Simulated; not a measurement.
# Ionisation of Be: one atom, several choices of functional

How much does the choice of functional matter for taking an electron from Be? Both Be ([He] 2s2) and Be⁺ ([He] 2s1) are run for each choice.

Method: non-relativistic Kohn-Sham, spin-unpolarised, spherical densities, point nucleus. Code: a radial shooting solver on a logarithmic mesh, Libxc functionals.

2 further runs of the same task are left out: 2 that didn't finish.

**1. The atom as given**

```
element       : beryllium (Z = 4)
charge        : 0
electrons     : 4
configuration : [He] 2s2
ion           : Be⁺, [He] 2s1
choices       : B86b exchange with PBE correlation; HCTH/407; BP86; exchange-only LDA; LDA (Slater exchange, VWN5 correlation); exchange-only B88; LDA (Slater exchange, Perdew-Wang correlation)
```

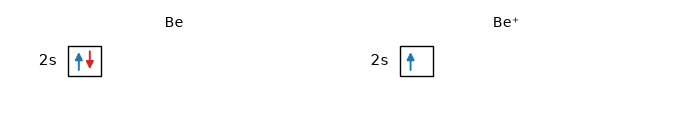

The shells outside the core, filled by Hund's rule for the drawing.

**2. B86b exchange with PBE correlation: Be**

Settings of this run:

```text
Z 4
configuration [He] 2s2
relativity non-relativistic
functional b86_mgc,pbe
spin unpolarised
nucleus point
```

**3. B86b exchange with PBE correlation: Be⁺**

Settings of this run:

```text
Z 4
configuration [He] 2s1
relativity non-relativistic
functional b86_mgc,pbe
spin unpolarised
nucleus point
```

**4. HCTH/407: Be**

Settings of this run:

```text
Z 4
configuration [He] 2s2
relativity non-relativistic
functional hcth_407
spin unpolarised
nucleus point
```

**5. HCTH/407: Be⁺**

Settings of this run:

```text
Z 4
configuration [He] 2s1
relativity non-relativistic
functional hcth_407
spin unpolarised
nucleus point
```

**6. BP86: Be**

Settings of this run:

```text
Z 4
configuration [He] 2s2
relativity non-relativistic
functional b88,p86
spin unpolarised
nucleus point
```

**7. BP86: Be⁺**

Settings of this run:

```text
Z 4
configuration [He] 2s1
relativity non-relativistic
functional b88,p86
spin unpolarised
nucleus point
```

**8. exchange-only LDA: Be**

Settings of this run:

```text
Z 4
configuration [He] 2s2
relativity non-relativistic
functional lda,
spin unpolarised
nucleus point
```

**9. exchange-only LDA: Be⁺**

Settings of this run:

```text
Z 4
configuration [He] 2s1
relativity non-relativistic
functional lda,
spin unpolarised
nucleus point
```

**10. LDA (Slater exchange, VWN5 correlation): Be**

Settings of this run:

```text
Z 4
configuration [He] 2s2
relativity non-relativistic
functional lda,vwn5
spin unpolarised
nucleus point
```

**11. LDA (Slater exchange, VWN5 correlation): Be⁺**

Settings of this run:

```text
Z 4
configuration [He] 2s1
relativity non-relativistic
functional lda,vwn5
spin unpolarised
nucleus point
```

**12. exchange-only B88: Be**

Settings of this run:

```text
Z 4
configuration [He] 2s2
relativity non-relativistic
functional b88,
spin unpolarised
nucleus point
```

**13. exchange-only B88: Be⁺**

Settings of this run:

```text
Z 4
configuration [He] 2s1
relativity non-relativistic
functional b88,
spin unpolarised
nucleus point
```

**14. LDA (Slater exchange, Perdew-Wang correlation): Be**

Settings of this run:

```text
Z 4
configuration [He] 2s2
relativity non-relativistic
functional lda,pw
spin unpolarised
nucleus point
```

**15. LDA (Slater exchange, Perdew-Wang correlation): Be⁺**

Settings of this run:

```text
Z 4
configuration [He] 2s1
relativity non-relativistic
functional lda,pw
spin unpolarised
nucleus point
```

Before running it: what results should come out? Wanted: for each run, functional; E(Be); Δ-SCF; −ε(HOMO); <r> HOMO; error.

The runs gave:

```
                                    functional  E(Be) (hartree)  Δ-SCF (eV)  −ε(HOMO) (eV)  <r> HOMO (bohr)  error (eV)
            B86b exchange with PBE correlation        -14.65315       9.578          5.632            2.599       +0.26
                                      HCTH/407        -14.67434       9.661          5.749            2.616       +0.34
                                          BP86        -14.65944       9.638          5.703            2.604       +0.32
                             exchange-only LDA        -14.22329       8.487          4.627            2.682       -0.84
       LDA (Slater exchange, VWN5 correlation)        -14.44721       9.511          5.599            2.620       +0.19
                             exchange-only B88        -14.56636       8.877          4.937            2.641       -0.45
LDA (Slater exchange, Perdew-Wang correlation)        -14.44647       9.512          5.599            2.620       +0.19
```

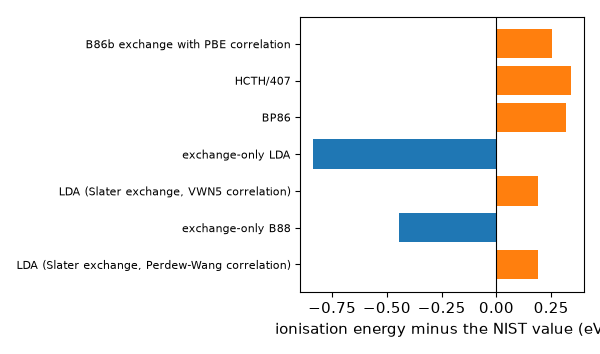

Each choice against the tabulated value.

In words: The NIST Atomic Spectra Database lists 9.323 eV (measured). The smallest miss is that of LDA (Slater exchange, VWN5 correlation) (+0.19 eV), the largest that of exchange-only LDA (-0.84 eV). The ionisation energies span 1.17 eV, the total energies of Be 12.3 eV: most of the change in the total cancels in the difference. Spin polarisation and multiplet splitting are left out, so open shells lie too high by an amount that depends on their filling.

**Sources of the measured values.**

From NIST Atomic Spectra Database: ionisation energy of Be 9.3227 eV.

Time and hardware: 14 timed runs behind this took 0.03 to 0.05 s of wall time each (median 0.04 s), on one thread (processor not recorded).
